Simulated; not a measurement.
# ZrHBrF4: geometry relaxation

- system: ZrHBrF4
- method: RKS PBE0-D4/def2-SVP

The input holds or restrains some coordinates. Figures and captions count atoms from 1; the log counts them from 0 in places.

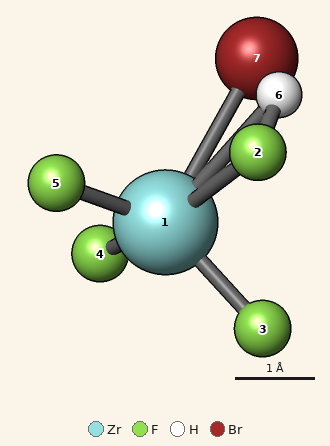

Fig. 1: The structure as given in the input (ball-and-stick view, seen at a tilt; atoms are numbered from 1 in the order of the input). Sticks mark near contacts. Bond lengths as drawn: Br–Zr 2.55 Å, F–H 1.06 Å, F–Zr 1.84 to 2.16 Å and H–Zr 2.34 Å.

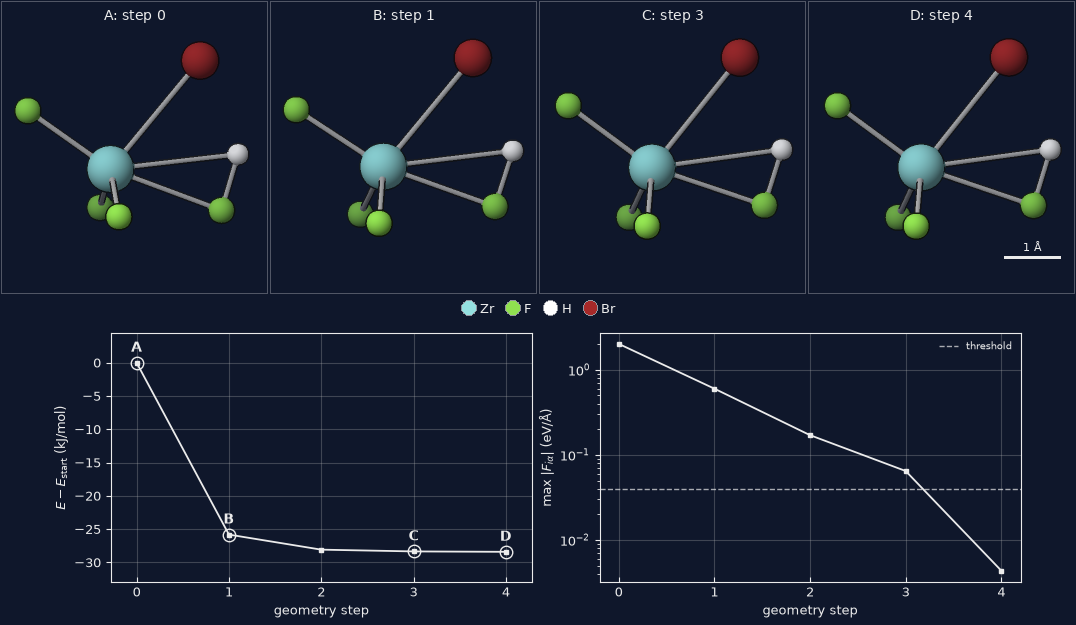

Fig. 2: Frames of the restrained relaxation (ball-and-stick view, seen at a tilt) above the curves, on which the letters mark them (the first geometry is step 0 here and step 1 in the log).

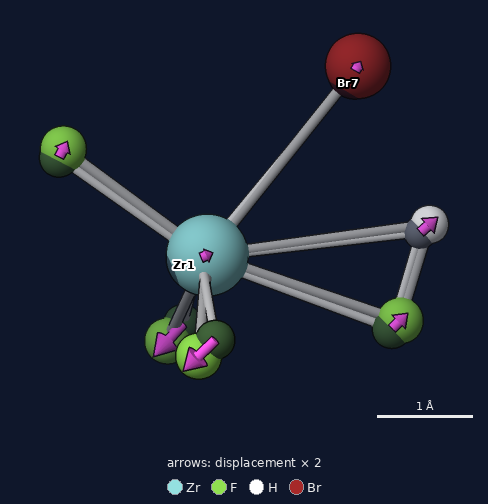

Fig. 3: Start (faint) and end (solid) with the displacements as pink arrows, magnified 2 times (ball-and-stick view, seen at a tilt). The two geometries are laid on each other by the best rigid fit. The largest moves after the best rigid fit, 0.25 Å, are those of F3 and F5. Largest moves by element: F 0.25 Å, H 0.13 Å, Zr 0.07 Å, Br 0.07 Å. Among the contacts that change: Zr1–F3 1.842 → 1.891 Å, Zr1–H6 2.335 → 2.372 Å. Among the angles that change: F3–Zr1–F5 129.8° → 115.0°, F3–Zr1–Br7 109.4° → 119.3°, F3–Zr1–H6 93.2° → 101.7°. After 4 geometry steps the energy has fallen by 28.4 kJ/mol. The largest force component goes from 2 to 0.0043 eV/Å. (Atoms are counted from 1 in the order of the input.)

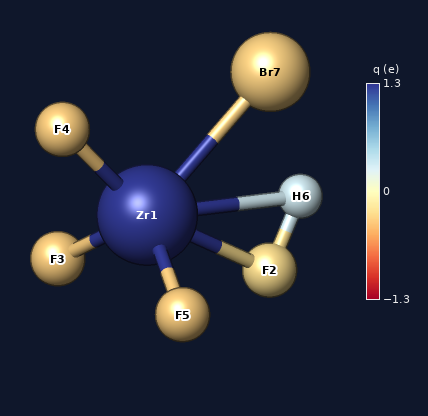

Fig. 4: Mulliken charges, as the colour of each atom (ball-and-stick view, seen at a tilt; atoms are numbered from 1 in the order of the input). By element: Zr +1.28, F −0.34 to −0.25, H +0.32 and Br −0.32 e.

The input that produced these results follows, with the program's output.

## The input
```yaml
crystal:
  periodic: [false, false, false]
  atoms:
    - {symbol: Zr, position_ang: [-0.515100, -0.361100, 0.156200]}
    - {symbol: F, position_ang: [1.604800, -0.023300, 0.389700]}
    - {symbol: F, position_ang: [0.083200, -1.896200, -0.666500]}
    - {symbol: F, position_ang: [-2.289600, -0.272000, -0.323000]}
    - {symbol: F, position_ang: [-0.521000, 0.094100, 1.940700]}
    - {symbol: H, position_ang: [1.469300, 0.795500, -0.266700]}
    - {symbol: Br, position_ang: [0.168400, 1.663000, -1.230500]}
basis:
  gaussian: {orbitals: def2-SVP}
hamiltonian: {xc: pbe0, dispersion: d4}
relax: {f_tol: 0.04, max_steps: 150, escape_saddle: false, constraints: [{distance: [0, 6]}, {distance: [1, 5]}, {distance: [0, 1]}, {distance: [5, 6]}]}
```

Launch command:
```bash
dft run in.yaml --threads 8 --pin off --events-out ev --progress --plain --max-ram 19148MiB
```

## Output
```
Functional definition: PBE0
  name "PBE0"
  cite "Adamo & Barone, J. Chem. Phys. 110, 6158 (1999) doi:10.1063/1.478522"
  cite "Perdew, Burke & Ernzerhof, Phys. Rev. Lett. 77, 3865 (1996) doi:10.1103/PhysRevLett.77.3865"
  parent pbe
  parameter a = 0.25
  parameter kappa = 0.804
  parameter beta = 0.06672455060314922
  exchange = (1 - a)*pbe_x(kappa = kappa, mu = beta*pi^2/3) + a*exact_x
  correlation = pbe_c(beta = beta)
1294 factors; integrals over basis functions are off by at most 2.8e-4 eV
mean field evaluation 1: about -82177.6252 eV, gradient 6.2e1 eV
mean field evaluation 2: about -82156.1507 eV, gradient 1.3e2 eV
mean field evaluation 4: about -82183.6009 eV, gradient 5.1e0 eV
mean field evaluation 8: about -82183.6971 eV, gradient 1.3e-1 eV
mean field evaluation 16: about -82183.6971 eV, gradient 1.9e-5 eV
mean field -82183.69711127 eV, -3020.1951627285 hartree, gradient 1.9e-5 eV, S^2 0.000000; 0 other end points of the search recorded, 0 dependent functions left out
the calculation of the forces begins
reference -82183.69717133 eV, -3020.1951649357 hartree; 42, 42 occupied and 82, 82 virtual orbitals, 1294 factors
relax step   1: F+E_penalty+E_count = -82183.84913998 eV  Δ(F+E_penalty+E_count) = +0.000e0 eV  max|allowed force component| = 2.021e0 eV/Å  Δτ_max = 0.0000 Å  (27 SCF iters, accepted)
  distance Zr 0 - Br 6 held at 2.546977 Å   reaction = +9.2870e-2 eV/Å
  distance F 1 - H 5 held at 1.058137 Å   reaction = +9.0557e-1 eV/Å
  distance Zr 0 - F 1 held at 2.159307 Å   reaction = -4.8453e-1 eV/Å
  distance H 5 - Br 6 held at 1.836793 Å   reaction = -7.6653e-1 eV/Å
these checks for a lower state are left out or cut short: starts, cluster_reference, orbital_swaps, neighbouring_geometries, increment
1294 factors; integrals over basis functions are off by at most 2.8e-4 eV
mean field -82183.96975324 eV, -3020.2051821360 hartree, gradient 1.7e-5 eV, S^2 0.000000; 0 other end points of the search recorded, 0 dependent functions left out
the calculation of the forces begins
reference -82183.96981390 eV, -3020.2051843655 hartree; 42, 42 occupied and 82, 82 virtual orbitals, 1294 factors
relax step   2: F+E_penalty+E_count = -82184.11665293 eV  Δ(F+E_penalty+E_count) = -2.675e-1 eV  max|allowed force component| = 6.011e-1 eV/Å  Δτ_max = 0.1991 Å  (36 SCF iters, accepted)
  distance Zr 0 - Br 6 held at 2.546977 Å   reaction = -1.4181e0 eV/Å
  distance F 1 - H 5 held at 1.058137 Å   reaction = +9.3802e-1 eV/Å
  distance Zr 0 - F 1 held at 2.159307 Å   reaction = -9.3871e-1 eV/Å
  distance H 5 - Br 6 held at 1.836793 Å   reaction = -3.8745e-1 eV/Å
these checks for a lower state are left out or cut short: starts, cluster_reference, orbital_swaps, neighbouring_geometries, increment
1294 factors; integrals over basis functions are off by at most 2.8e-4 eV
mean field -82183.99246344 eV, -3020.2060167206 hartree, gradient 1.9e-5 eV, S^2 0.000000; 0 other end points of the search recorded, 0 dependent functions left out
the calculation of the forces begins
reference -82183.99252406 eV, -3020.2060189485 hartree; 42, 42 occupied and 82, 82 virtual orbitals, 1294 factors
relax step   3: F+E_penalty+E_count = -82184.14009565 eV  Δ(F+E_penalty+E_count) = -2.344e-2 eV  max|allowed force component| = 1.707e-1 eV/Å  Δτ_max = 0.0765 Å  (31 SCF iters, accepted)
  distance Zr 0 - Br 6 held at 2.546977 Å   reaction = -1.2050e0 eV/Å
  distance F 1 - H 5 held at 1.058137 Å   reaction = +8.9768e-1 eV/Å
  distance Zr 0 - F 1 held at 2.159307 Å   reaction = -9.4432e-1 eV/Å
  distance H 5 - Br 6 held at 1.836793 Å   reaction = -3.7024e-1 eV/Å
these checks for a lower state are left out or cut short: starts, cluster_reference, orbital_swaps, neighbouring_geometries, increment
1294 factors; integrals over basis functions are off by at most 2.8e-4 eV
mean field evaluation 32: about -82183.9381 eV, gradient 2.0e0 eV
mean field -82183.99516549 eV, -3020.2061160189 hartree, gradient 1.6e-5 eV, S^2 0.000000; 0 other end points of the search recorded, 0 dependent functions left out
the calculation of the forces begins
reference -82183.99522597 eV, -3020.2061182415 hartree; 42, 42 occupied and 82, 82 virtual orbitals, 1294 factors
relax step   4: F+E_penalty+E_count = -82184.14284877 eV  Δ(F+E_penalty+E_count) = -2.753e-3 eV  max|allowed force component| = 6.468e-2 eV/Å  Δτ_max = 0.0320 Å  (32 SCF iters, accepted)
  distance Zr 0 - Br 6 held at 2.546977 Å   reaction = -1.1483e0 eV/Å
  distance F 1 - H 5 held at 1.058137 Å   reaction = +8.6660e-1 eV/Å
  distance Zr 0 - F 1 held at 2.159307 Å   reaction = -9.6508e-1 eV/Å
  distance H 5 - Br 6 held at 1.836793 Å   reaction = -4.2276e-1 eV/Å
these checks for a lower state are left out or cut short: starts, cluster_reference, orbital_swaps, neighbouring_geometries, increment
1294 factors; integrals over basis functions are off by at most 2.8e-4 eV
mean field -82183.99584438 eV, -3020.2061409677 hartree, gradient 1.1e-5 eV, S^2 0.000000; 0 other end points of the search recorded, 0 dependent functions left out
the calculation of the forces begins
reference -82183.99590487 eV, -3020.2061431909 hartree; 42, 42 occupied and 82, 82 virtual orbitals, 1294 factors
relax step   5: F+E_penalty+E_count = -82184.14348423 eV  Δ(F+E_penalty+E_count) = -6.355e-4 eV  max|allowed force component| = 4.350e-3 eV/Å  Δτ_max = 0.0086 Å  (25 SCF iters, accepted)
  distance Zr 0 - Br 6 held at 2.546977 Å   reaction = -1.1881e0 eV/Å
  distance F 1 - H 5 held at 1.058137 Å   reaction = +8.7859e-1 eV/Å
  distance Zr 0 - F 1 held at 2.159307 Å   reaction = -9.4297e-1 eV/Å
  distance H 5 - Br 6 held at 1.836793 Å   reaction = -3.9651e-1 eV/Å
1294 factors; integrals over basis functions are off by at most 2.8e-4 eV
mean field -82183.99584438 eV, -3020.2061409677 hartree, gradient 1.1e-5 eV, S^2 0.000000; 1 other end points of the search recorded, 0 dependent functions left out
the calculation of the forces begins
reference -82183.99590487 eV, -3020.2061431909 hartree; 42, 42 occupied and 82, 82 virtual orbitals, 1294 factors
Total energy: -82184.14354473 eV, -3020.2115688556 hartree
Atom 0 at    -0.465021    -0.312673     0.130885 Å, force    -1.219734    -1.115742     0.568904 eV/Å
Atom 1 at     1.650512     0.073121     0.326559 Å, force     0.822856     0.849656    -0.457279 eV/Å
Atom 2 at    -0.013283    -2.042583    -0.483781 Å, force    -0.001906     0.004025     0.000299 eV/Å
Atom 3 at    -2.282934    -0.188555    -0.385178 Å, force     0.000742    -0.000466     0.000510 eV/Å
Atom 4 at    -0.591063    -0.139322     2.009324 Å, force    -0.000773     0.000504    -0.004350 eV/Å
Atom 5 at     1.524522     0.894070    -0.329051 Å, force     0.391852    -0.861512     0.747765 eV/Å
Atom 6 at     0.177266     1.715942    -1.268857 Å, force     0.006961     1.123535    -0.855849 eV/Å
Dipole moment:     0.336713     0.261200    -0.121307 e Å
```

## Trajectory as extended XYZ (Å, eV, eV/Å), 5 frames, from step=1 to step=5
```
7
Properties=species:S:1:pos:R:3:forces:R:3 step=1 energy=-82183.84914
Zr   -0.5151   -0.3611    0.1562    0.1636   0.7081  -0.4987
F     1.6048   -0.0233    0.3897    1.0052   1.0691  -0.5831
F     0.0832   -1.8962   -0.6665    0.4117  -1.9088  -0.5691
F    -2.2896   -0.2720   -0.3230   -1.8868  -0.0119  -0.4283
F    -0.5210    0.0941    1.9407   -0.1892   0.0698   2.0207
H     1.4693    0.7955   -0.2667    0.5497  -0.9347   0.8408
Br    0.1684    1.6630   -1.2305   -0.0542   1.0084  -0.7824
7
Properties=species:S:1:pos:R:3:forces:R:3 step=2 energy=-82184.11665
Zr   -0.4688   -0.3016    0.1215   -1.2233  -1.5426   0.8948
F     1.6493    0.0582    0.3378    0.8779   0.8724  -0.4624
F    -0.0147   -2.0315   -0.5580   -0.1033   0.5459   0.2789
F    -2.3057   -0.2633   -0.3334    0.0568   0.1043  -0.0665
F    -0.6110   -0.0672    2.0150    0.1005  -0.1256  -0.6011
H     1.5398    0.8824   -0.3167    0.3886  -0.9311   0.8008
Br    0.2110    1.7229   -1.2663   -0.0972   1.0767  -0.8445
7
Properties=species:S:1:pos:R:3:forces:R:3 step=3 energy=-82184.14010
Zr   -0.4631   -0.3135    0.1320   -1.2663  -1.1932   0.6175
F     1.6534    0.0632    0.3350    0.7618   0.8673  -0.4857
F    -0.0053   -2.0369   -0.5154   -0.0445   0.1464   0.0965
F    -2.2856   -0.2025   -0.3752    0.0542   0.0040   0.0095
F    -0.5914   -0.1065    2.0133    0.0175  -0.0575  -0.1707
H     1.5136    0.8810   -0.3218    0.4687  -0.8251   0.7387
Br    0.1784    1.7152   -1.2680    0.0086   1.0581  -0.8058
7
Properties=species:S:1:pos:R:3:forces:R:3 step=4 energy=-82184.14285
Zr   -0.4670   -0.3155    0.1326   -1.2257  -1.0413   0.5106
F     1.6480    0.0748    0.3248    0.8676   0.8366  -0.4371
F    -0.0140   -2.0421   -0.4851    0.0109  -0.0500  -0.0103
F    -2.2854   -0.1897   -0.3848    0.0201  -0.0026   0.0067
F    -0.5920   -0.1382    2.0089   -0.0035  -0.0024   0.0521
H     1.5322    0.8978   -0.3302    0.3418  -0.8903   0.7584
Br    0.1782    1.7128   -1.2663   -0.0111   1.1500  -0.8803
7
Properties=species:S:1:pos:R:3:forces:R:3 step=5 energy=-82184.14348
Zr   -0.4650   -0.3127    0.1309   -1.2197  -1.1157   0.5689
F     1.6505    0.0731    0.3266    0.8229   0.8497  -0.4573
F    -0.0133   -2.0426   -0.4838   -0.0019   0.0040   0.0003
F    -2.2829   -0.1886   -0.3852    0.0007  -0.0005   0.0005
F    -0.5911   -0.1393    2.0093   -0.0008   0.0005  -0.0043
H     1.5245    0.8941   -0.3291    0.3919  -0.8615   0.7478
Br    0.1773    1.7159   -1.2689    0.0070   1.1235  -0.8558
```

## Summary

```csv
quantity,value
outcome,converged under the restraints of the input
total energy,−82184.1435 eV
mean-field energy,−82183.9959 eV
dispersion energy,−0.1476 eV
SCF solution under orbital rotations,stable
"largest force (length of the vector) at the end, held atoms and coordinates included",1.748 eV/Å
dipole moment,2.13 D
hardware,"8 threads of Intel Xeon @ 2.50GHz, 180 GiB of memory available, shared host"
wall time,46 s (CPU time 2.2 min)
peak memory,0.37 GiB
```
